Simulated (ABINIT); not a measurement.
**FeS2 (Marcasite): a self-consistent loop beyond G0W0, cycle by cycle**

How far does self-consistency move the gap of FeS2 (Marcasite)?

Method: PBE and many-body steps on it, plane waves, in ABINIT 10.8.3.

The database entry behind the starting cell differs from later determinations by our own check (an axis about 0.6 % short against later determinations), so it need not match the best structure at ambient conditions.

**1. The structure**

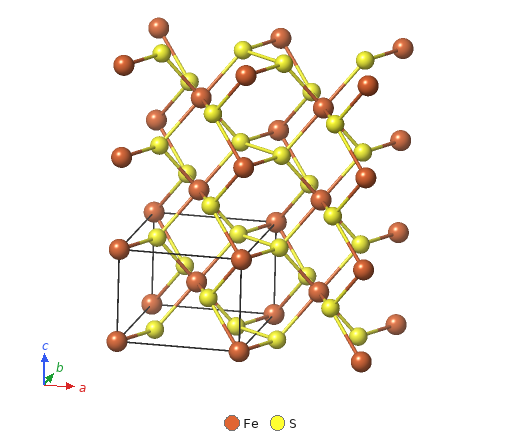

Start, viewed slightly off an axis; iron orange, sulfur yellow. 2×1×3 cells are drawn. Some periodic images of atoms are drawn too.

The cell and positions come from the Crystallography Open Database and are kept as given unless a step says otherwise.

**2. Empty states on the mesh, 4×2×4 mesh, 93 bands**

This step: ABINIT 10.8.3; DFT, PBE, plane waves, norm-conserving pseudopotentials.

The sums over transitions need many empty states on a uniform mesh; this step solves for them.

run.abi

```
acell 3*1.0 Angstrom
rprim 
  4.440000000000 0.000000000000 0.000000000000
  0.000000000000 5.390000000000 0.000000000000
  0.000000000000 0.000000000000 3.370000000000
ntypat 2
znucl 26 16
natom 6
typat 1 1 2 2 2 2
xred 
  0.000000000000 0.000000000000 0.000000000000
  0.500000000000 0.500000000000 0.500000000000
  0.203000000000 0.375000000000 0.000000000000
  0.297000000000 0.875000000000 0.500000000000
  0.797000000000 0.625000000000 0.000000000000
  0.703000000000 0.125000000000 0.500000000000
pp_dirpath "pseudos"
pseudos "Fe.upf, S.upf"
ecut 41
ngkpt 4 2 4
nshiftk 1
shiftk 0 0 0
kptopt 1
chksymbreak 0
iscf -2
irdden 1
istwfk *1
nband 93
nbdbuf 8
tolwfr 1e-09
nstep 60
prtvol 0
indata_prefix "in"
outdata_prefix "out"
tmpdata_prefix "tmp"
```

On the command line:

```bash
> OMP_NUM_THREADS=1 mpirun -n 4 abinit run.abi > log
```

Numbers of over 12 decimals in the logs are rounded to 6 here.

What it wrote:

```text
.Version 10.8.3 of ABINIT. v10.8.2 released Aug 2026.

 Symmetries : space group Pn n m (# 58); Bravais oP (primitive ortho.)
[... echo of the input left out ...]
== DATASET  1 ==================================================================
-   mpi_nproc: 4, omp_nthreads: 1 (-1 if OMP is not activated)

--- !DatasetInfo
iteration_state: {dtset: 1, }
dimensions: {natom: 6, nkpt: 18, mband: 93, nsppol: 1, nspinor: 1, nspden: 1, mpw: 6852, }
cutoff_energies: {ecut:  41.0, pawecutdg:  -1.0, }
[...]
1.43704    1.45039    1.49022    1.49868    1.50419    1.50894    1.51319    1.56102
   1.56488    1.58697    1.61271    1.62052    1.62120    1.63010    1.68953    1.72302
   1.73869    1.74558    1.75060    1.77787    1.80008
 prteigrs : prtvol=0 or 1, do not print more k-points.

== END DATASET(S) ==============================================================
================================================================================

 -outvars: echo values of variables after computation  --------
            nband          93
             nkpt          18
          spgroup          58
 [... the other variables as echoed above ...]

 Calculation completed.
```

The job ended after 92 s (4 MPI ranks of Arm Neoverse V1, shared host; peak memory 0.48 GiB).

Numbers from this step:

| Property | Result |
| --- | --- |
| gap | 0.8286 eV |
| k of the valence top | 0.25, 0, 0.25 |
| k of the conduction bottom | 0, 0.5, 0.5 |
| least direct gap | 1.171 eV |
| k points computed | 18 |
| lowest point of the top converged band, above the valence top | 32.77 eV |

On this mesh the gap is 0.829 eV.

The density comes from a self-consistent run that is not shown.

**3. Screening, 4×2×4 mesh, 85 bands, screening to 103.4 eV**

The RPA dielectric matrix is built and inverted for each q.

This step: RPA screening on PBE, plane waves, norm-conserving pseudopotentials.

run.abi: that of step 2 with these lines changed.

```diff
@@ -24,10 +24,11 @@
 chksymbreak 0
-iscf -2
-irdden 1
 istwfk *1
-nband 93
-nbdbuf 8
-tolwfr 1e-09
-nstep 60
-prtvol 0
+occopt 1
+irdwfk 1
+optdriver 3
+nband 85
+ecuteps 3.8
+inclvkb 2
+awtr 1
+symchi 1
 indata_prefix "in"
```

What it wrote:

```text
.Version 10.8.3 of ABINIT. v10.8.2 released Aug 2026.

 Symmetries : space group Pn n m (# 58); Bravais oP (primitive ortho.)
[... echo of the input left out ...]
== DATASET  1 ==================================================================
-   mpi_nproc: 4, omp_nthreads: 1 (-1 if OMP is not activated)

--- !DatasetInfo
iteration_state: {dtset: 1, }
dimensions: {natom: 6, nkpt: 18, mband: 85, nsppol: 1, nspinor: 1, nspden: 1, mpw: 6852, }
cutoff_energies: {ecut:  41.0, pawecutdg:  -1.0, }
electrons: {nelect:   5.60000000E+01, charge:   0.00000000E+00, occopt:   1.00000000E+00, tsmear:   1.00000000E-02, }

 SCREENING: Calculation of the susceptibility and dielectric matrices

 Based on a program developped by R.W. Godby, V. Olevano, G. Onida, and L. Reining.
 Incorporated in ABINIT by V. Olevano, G.-M. Rignanese, and M. Torrent.
.Using double precision arithmetic ; gwpc =  8

[... cell and pseudopotentials left out ...]
--------------------------------------------------------------------------------

 ==== K-mesh for the wavefunctions ====
 Number of points in the irreducible wedge :    18
[... list of points left out ...]
 Together with  8 symmetry operations and time-reversal symmetry
 yields    32 points in the full Brillouin Zone.

 ==== Q-mesh for the screening function ====
 Number of points in the irreducible wedge :    18
[... list of points left out ...]
 Together with  8 symmetry operations and time-reversal symmetry
 yields    32 points in the full Brillouin Zone.

 setmesh: FFT mesh size selected  =    32x   40x   24
          total number of points  =        30720

 vcoul_init : cutoff-mode = AUXILIARY_FUNCTION
 q-points for optical limit:   1
     1)      0.000010    0.000020    0.000030

- screening: taking advantage of time-reversal symmetry
- Maximum band index for partially occupied states nbvw = 28
- Remaining bands to be divided among processors   nbcw = 57
- Number of bands treated by each node ~14

 Number of electrons calculated from density =   56.0000; Expected =   56.0000
 average of density, n =  0.102894
 r_s =    1.3239
 omega_plasma =   30.9422 [eV]

 calculating chi0 at frequencies [eV] :
  1    0.000000E+00    0.000000E+00
  2    0.000000E+00    3.094215E+01

--------------------------------------------------------------------------------
  q-point number  1        q = ( 0.000000, 0.000000, 0.000000) [r.l.u.]
--------------------------------------------------------------------------------
[... chi0 elements left out ...]
 For q-point:  0.000010 0.000020 0.000030
  dielectric constant =  19.4496
  dielectric constant without local fields =  20.0724

  Average fulfillment of the sum rule on Im[epsilon] for q-point    1 :     39.78  [%]
[... wings left out ...]
  q-point number  2        q = ( 0.250000, 0.000000, 0.000000) [r.l.u.]
--------------------------------------------------------------------------------
[... chi0 elements left out ...]
  Average fulfillment of the sum rule on Im[epsilon] for q-point    2 :     51.72  [%]

 [... 16 further q-points ...]
```

Run time: 2.3 min. Hardware: 4 MPI ranks; peak memory 2.1 GiB.

Numbers from this step:

- ε∞ with local fields, on this mesh, along the program's q direction: 19.45
- the same without local fields: 20.07
- plasma frequency: 30.94 eV
- plane waves in the screening matrix: 191

Local fields lower ε∞ by 3 %. On a Γ-centred mesh this coarse the value itself is usually too large, while a short band sum pulls it down.

**4. G0W0**

The self-energy is evaluated for the states that the input lists, and the levels follow from it, in one-shot runs by the linearised quasiparticle equation.

This step: G0W0 on PBE, plane waves, norm-conserving pseudopotentials.

run.abi: that of step 3 with these lines changed.

```diff
@@ -27,8 +27,19 @@
 irdwfk 1
-optdriver 3
+optdriver 4
 nband 85
+gwcalctyp 0
+ecutsigx 41
+symsigma 1
+nkptgw 3
+kptgw 
+  0.2500000000 0.0000000000 0.2500000000
+  0.0000000000 0.5000000000 0.5000000000
+  0.0000000000 0.0000000000 0.0000000000
+bdgw 
+  27 30
+  27 30
+  27 30
 ecuteps 3.8
-inclvkb 2
-awtr 1
-symchi 1
+irdscr 1
+ppmodel 1
 indata_prefix "in"
```

What it wrote:

```text
.Version 10.8.3 of ABINIT. v10.8.2 released Aug 2026.

 Symmetries : space group Pn n m (# 58); Bravais oP (primitive ortho.)
[... echo of the input left out ...]
== DATASET  1 ==================================================================
-   mpi_nproc: 4, omp_nthreads: 1 (-1 if OMP is not activated)

--- !DatasetInfo
iteration_state: {dtset: 1, }
dimensions: {natom: 6, nkpt: 18, mband: 85, nsppol: 1, nspinor: 1, nspden: 1, mpw: 6852, }
cutoff_energies: {ecut:  41.0, pawecutdg:  -1.0, }
electrons: {nelect:   5.60000000E+01, charge:   0.00000000E+00, occopt:   1.00000000E+00, tsmear:   1.00000000E-02, }

 SIGMA: Calculation of the GW corrections

 Based on a program developped by R.W. Godby, V. Olevano, G. Onida, and L. Reining.
 Incorporated in ABINIT by V. Olevano, G.-M. Rignanese, and M. Torrent.
.Using double precision arithmetic ; gwpc =  8

[... cell and pseudopotentials left out ...]
--------------------------------------------------------------------------------

 ==== K-mesh for the wavefunctions ====
 Number of points in the irreducible wedge :    18
[... list of points left out ...]
 Together with  8 symmetry operations and time-reversal symmetry
 yields    32 points in the full Brillouin Zone.

 ==== Q-mesh for screening function ====
 Number of points in the irreducible wedge :    18
[... list of points left out ...]
 Together with  8 symmetry operations and time-reversal symmetry
 yields    32 points in the full Brillouin Zone.

 vcoul_init : cutoff-mode = AUXILIARY_FUNCTION
 q-points for optical limit:   1
     1)      0.000010    0.000020    0.000030
 setmesh: FFT mesh size selected  =    50x   60x   40
          total number of points  =       120000

 Number of electrons calculated from density =   56.0000; Expected =   56.0000
 average of density, n =  0.102894
 r_s =    1.3239
 omega_plasma =   30.9422 [eV]

 === KS Band Gaps ===
  >>>> For spin  1
   Minimum direct gap =   1.1713 [eV], located at k-point      :   0.0000  0.5000  0.5000
   Fundamental gap    =   0.8286 [eV], Top of valence bands at :   0.2500  0.0000  0.2500
                                       Bottom of conduction at :   0.0000  0.5000  0.5000
 SIGMA fundamental parameters:
 PLASMON POLE MODEL  1
 number of plane-waves for SigmaX                 6807
 number of plane-waves for SigmaC and W            191
 number of plane-waves for wavefunctions          6807
 number of bands                                    85
 number of independent spin polarizations            1
 number of spinorial components                      1
 number of k-points in IBZ                          18
 number of q-points in IBZ                          18
 number of symmetry operations                       8
 number of k-points in BZ                           32
 number of q-points in BZ                           32
 number of frequencies for dSigma/dE                 9
 frequency step for dSigma/dE [eV]                0.25
 number of omega for Sigma on real axis              0
 max omega for Sigma on real axis  [eV]           0.00
 zcut for avoiding poles [eV]                     0.10

 EPSILON^-1 parameters (SCR file):
 dimension of the eps^-1 matrix on file            191
 dimension of the eps^-1 matrix used               191
 number of plane-waves for wavefunctions          6807
 number of bands                                    85
 number of q-points in IBZ                          18
 number of frequencies                               2
 number of real frequencies                          1
 number of imag frequencies                          1

 matrix elements of self-energy operator (all in [eV])

 Perturbative Calculation

--- !SelfEnergy_ee
iteration_state: {dtset: 1, }
kpoint     : [   0.250,    0.000,    0.250, ]
spin       : 1
KS_gap     :    1.298
QP_gap     :    1.577
Delta_QP_KS:    0.278
data: !SigmaeeData |
     Band     E0 <VxcDFT>   SigX SigC(E0)      Z dSigC/dE  Sig(E)    E-E0       E
       27   9.233 -24.875 -29.276   5.808   0.721  -0.388 -23.861   1.014  10.247
       28   9.435 -25.348 -29.749   5.854   0.721  -0.387 -24.300   1.048  10.483
       29  10.734 -23.794 -17.869  -4.123   0.736  -0.359 -22.468   1.326  12.060
       30  11.092 -23.729 -18.619  -3.384   0.736  -0.359 -22.459   1.270  12.362

--- !SelfEnergy_ee
iteration_state: {dtset: 1, }
kpoint     : [   0.000,    0.500,    0.500, ]
spin       : 1
KS_gap     :    1.171
QP_gap     :    1.523
Delta_QP_KS:    0.352
data: !SigmaeeData |
     Band     E0 <VxcDFT>   SigX SigC(E0)      Z dSigC/dE  Sig(E)    E-E0       E
       27   9.093 -27.107 -32.630   7.172   0.703  -0.422 -25.948   1.159  10.251
       28   9.093 -27.107 -32.630   7.172   0.703  -0.422 -25.948   1.159  10.251
[...]
--- !SelfEnergy_ee
iteration_state: {dtset: 1, }
kpoint     : [   0.000,    0.000,    0.000, ]
spin       : 1
KS_gap     :    1.658
QP_gap     :    1.056
Delta_QP_KS:   -0.602
data: !SigmaeeData |
     Band     E0 <VxcDFT>   SigX SigC(E0)      Z dSigC/dE  Sig(E)    E-E0       E
[...]
28   8.927 -25.539 -27.685   3.737   0.721  -0.387 -24.392   1.147  10.075
       29  10.585 -13.297  -9.661  -2.945   0.789  -0.267 -12.752   0.546  11.131
       30  10.849 -26.694 -22.250  -2.464   0.723  -0.382 -25.262   1.433  12.282

== END DATASET(S) ==============================================================
================================================================================

 -outvars: echo values of variables after computation  --------
           etotal      0.0000000000E+00
            nband          85
             nkpt          18
          spgroup          58
 [... the other variables as echoed above ...]

 Calculation completed.
```

Wall time 18 s (4 MPI ranks); peak memory 1.7 GiB; 73 s of CPU time.

Numbers from this step:

| Property | Result |
| --- | --- |
| G0W0 gap on the points computed | 0.6480 eV |
| starting gap on the mesh | 0.8286 eV |
| k of the valence top | 0.25, 0, 0.25 |
| k of the conduction bottom | 0, 0, 0 |
| Z at the valence top | 0.721 |
| Z at the conduction bottom | 0.789 |
| least direct G0W0 gap on the computed points | 1.056 eV |

The gap on the mesh goes from 0.83 eV to 0.65 eV, a correction of −0.18 eV.

**5. evGW0, cycle 1**

This step: evGW0 on PBE, plane waves, norm-conserving pseudopotentials.

run.abi: that of step 4 with these lines changed.

```diff
@@ -29,14 +29,44 @@
 nband 85
-gwcalctyp 0
+gwcalctyp 10
 ecutsigx 41
 symsigma 1
-nkptgw 3
+nkptgw 18
 kptgw 
+  0.0000000000 0.0000000000 0.0000000000
+  0.2500000000 0.0000000000 0.0000000000
+  0.5000000000 0.0000000000 0.0000000000
+  0.0000000000 0.5000000000 0.0000000000
+  0.2500000000 0.5000000000 0.0000000000
+  0.5000000000 0.5000000000 0.0000000000
+  0.0000000000 0.0000000000 0.2500000000
   0.2500000000 0.0000000000 0.2500000000
+  0.5000000000 0.0000000000 0.2500000000
+  0.0000000000 0.5000000000 0.2500000000
+  0.2500000000 0.5000000000 0.2500000000
+  0.5000000000 0.5000000000 0.2500000000
+  0.0000000000 0.0000000000 0.5000000000
+  0.2500000000 0.0000000000 0.5000000000
+  0.5000000000 0.0000000000 0.5000000000
   0.0000000000 0.5000000000 0.5000000000
-  0.0000000000 0.0000000000 0.0000000000
+  0.2500000000 0.5000000000 0.5000000000
+  0.5000000000 0.5000000000 0.5000000000
 bdgw 
-  27 30
-  27 30
-  27 30
+  13 36
+  13 36
+  13 36
+  13 36
+  13 36
+  13 36
+  13 36
+  13 36
+  13 36
+  13 36
+  13 36
+  13 36
+  13 36
+  13 36
+  13 36
+  13 36
+  13 36
+  13 36
 ecuteps 3.8
```

What it wrote:

```text
.Version 10.8.3 of ABINIT. v10.8.2 released Aug 2026.

 Symmetries : space group Pn n m (# 58); Bravais oP (primitive ortho.)
[... echo of the input left out ...]
== DATASET  1 ==================================================================
-   mpi_nproc: 4, omp_nthreads: 1 (-1 if OMP is not activated)

--- !DatasetInfo
iteration_state: {dtset: 1, }
dimensions: {natom: 6, nkpt: 18, mband: 85, nsppol: 1, nspinor: 1, nspden: 1, mpw: 6852, }
cutoff_energies: {ecut:  41.0, pawecutdg:  -1.0, }
electrons: {nelect:   5.60000000E+01, charge:   0.00000000E+00, occopt:   1.00000000E+00, tsmear:   1.00000000E-02, }

 SIGMA: Calculation of the GW corrections

 Based on a program developped by R.W. Godby, V. Olevano, G. Onida, and L. Reining.
 Incorporated in ABINIT by V. Olevano, G.-M. Rignanese, and M. Torrent.
.Using double precision arithmetic ; gwpc =  8

[... cell and pseudopotentials left out ...]
--------------------------------------------------------------------------------

 ==== K-mesh for the wavefunctions ====
 Number of points in the irreducible wedge :    18
[... list of points left out ...]
 Together with  8 symmetry operations and time-reversal symmetry
 yields    32 points in the full Brillouin Zone.

 ==== Q-mesh for screening function ====
 Number of points in the irreducible wedge :    18
[... list of points left out ...]
 Together with  8 symmetry operations and time-reversal symmetry
 yields    32 points in the full Brillouin Zone.

 vcoul_init : cutoff-mode = AUXILIARY_FUNCTION
 q-points for optical limit:   1
     1)      0.000010    0.000020    0.000030
 setmesh: FFT mesh size selected  =    50x   60x   40
          total number of points  =       120000

 Number of electrons calculated from density =   56.0000; Expected =   56.0000
[...]
spin       : 1
KS_gap     :    1.525
QP_gap     :    1.748
Delta_QP_KS:    0.223
data: !SigmaeeData |
     Band     E_DFT   <VxcDFT>   E(N-1)  <Hhartree>   SigX  SigC[E(N-1)]    Z     dSigC/dE  Sig[E(N)]  DeltaE  E(N)_pert E(N)_diago
[...]
--- !SelfEnergy_ee
iteration_state: {dtset: 1, }
kpoint     : [   0.500,    0.500,    0.500, ]
spin       : 1
KS_gap     :    1.895
QP_gap     :    1.572
Delta_QP_KS:   -0.323
data: !SigmaeeData |
     Band     E_DFT   <VxcDFT>   E(N-1)  <Hhartree>   SigX  SigC[E(N-1)]    Z     dSigC/dE  Sig[E(N)]  DeltaE  E(N)_pert E(N)_diago
[...]
35    15.991   -13.201    15.991    29.192    -7.684    -4.489     0.796    -0.257   -12.383     0.818    16.809    17.019
       36    15.991   -13.201    15.991    29.192    -7.684    -4.489     0.796    -0.257   -12.383     0.818    16.809    17.019

 New Fermi energy :        4.072947E-01 Ha ,    1.108305E+01 eV

 === QP Band Gaps ===
  >>>> For spin  1
   Minimum direct gap =   0.7585 [eV], located at k-point      :   0.0000  0.0000  0.0000
   Fundamental gap    =   0.3873 [eV], Top of valence bands at :   0.2500  0.0000  0.2500
                                       Bottom of conduction at :   0.0000  0.0000  0.0000

 writing QP data on file : out_QPS

 Convergence of QP corrections
 >>>>> For spin  1 <<<<<
.  kptgw no:  1; Maximum DeltaE = (  -0.028  -0.000) for band index: 18
.  kptgw no:  2; Maximum DeltaE = (   0.543   0.005) for band index: 17
.  kptgw no:  3; Maximum DeltaE = (   0.537   0.002) for band index: 21
[...]
.  kptgw no: 17; Maximum DeltaE = (   0.200   0.002) for band index: 17
.  kptgw no: 18; Maximum DeltaE = (   0.277   0.001) for band index: 21

== END DATASET(S) ==============================================================
================================================================================

 -outvars: echo values of variables after computation  --------
           etotal      0.0000000000E+00
            nband          85
             nkpt          18
          spgroup          58
 [... the other variables as echoed above ...]

 Calculation completed.
```

Wall time 8.9 min (4 MPI ranks); peak memory 4.5 GiB; 36 min of CPU time.

This step gave:

* quasiparticle gap on the mesh: 0.3880 eV
* gap of the density functional on the mesh: 0.8286 eV
* k of the valence top: 0.25, 0, 0.25
* k of the conduction bottom: 0, 0, 0
* Z at the valence top: 0.721
* Z at the conduction bottom: 0.789
* least direct quasiparticle gap on the computed points: 0.7590 eV

Against G0W0 in ABINIT (4×2×4 mesh, 85 bands, screening to 103.4 eV, Godby-Needs plasmon pole), the gap moves by −0.260 eV. This first cycle still uses the starting levels; it takes the full correction, at all points of the mesh, and its linearised value is 0.648 eV.

**6. evGW0, cycle 2**

The corrected levels of the last cycle go back in.

run.abi: that of step 5 with these lines changed.

```diff
@@ -74,2 +74,3 @@
 ppmodel 1
+irdqps 1
 indata_prefix "in"
```

What it wrote:

```text
.Version 10.8.3 of ABINIT. v10.8.2 released Aug 2026.

 Symmetries : space group Pn n m (# 58); Bravais oP (primitive ortho.)
[... echo of the input left out ...]
== DATASET  1 ==================================================================
-   mpi_nproc: 4, omp_nthreads: 1 (-1 if OMP is not activated)

--- !DatasetInfo
iteration_state: {dtset: 1, }
dimensions: {natom: 6, nkpt: 18, mband: 85, nsppol: 1, nspinor: 1, nspden: 1, mpw: 6852, }
cutoff_energies: {ecut:  41.0, pawecutdg:  -1.0, }
[...]
.  kptgw no:  3; Maximum DeltaE = (   0.035   0.002) for band index: 21
[...]
.  kptgw no: 17; Maximum DeltaE = (   0.046   0.004) for band index: 17
.  kptgw no: 18; Maximum DeltaE = (   0.035   0.001) for band index: 21

== END DATASET(S) ==============================================================
================================================================================

 -outvars: echo values of variables after computation  --------
           etotal      0.0000000000E+00
            nband          85
             nkpt          18
          spgroup          58
 [... the other variables as echoed above ...]

 Calculation completed.
```

Run time: 8.9 min. Hardware: 4 MPI ranks; peak memory 4.5 GiB; 36 min of CPU time.

This step gave:

| Property | Result |
| --- | --- |
| quasiparticle gap on the mesh | 0.4610 eV |
| gap of the density functional on the mesh | 0.8286 eV |
| k of the valence top | 0.25, 0, 0.25 |
| k of the conduction bottom | 0, 0, 0 |
| least direct quasiparticle gap on the computed points | 0.8890 eV |

Against the cycle before, the gap moves by +0.073 eV.

[end of part 1 of 3]

[Paths, hosts, dates, memory and timing lines, banners, echoed tables and standing remarks are left out of the program output.]

[Logs are printed without paths, hosts, clocks, repeated set-up lines and the standing remarks that a program may print on its own settings, such as how far it seeks lower states.]

[Runs of the session that timed out or met a known fault of the program may be left out.]

[Hosts, paths, dates, database ids (printed as entryN), source tags and the programs' standing remarks are cut or masked in the printed files.]

[G0W0 gaps are taken among the corrected bands and points alone; a level outside them can change the order at an edge.]

[Where the unnamed code stands beside ABINIT at settings called matched, ABINIT's density can come from a denser mesh and the files from another edition; pairs whose starting gaps differed by over 0.03 eV were left out, so agreement reads better than it is.]
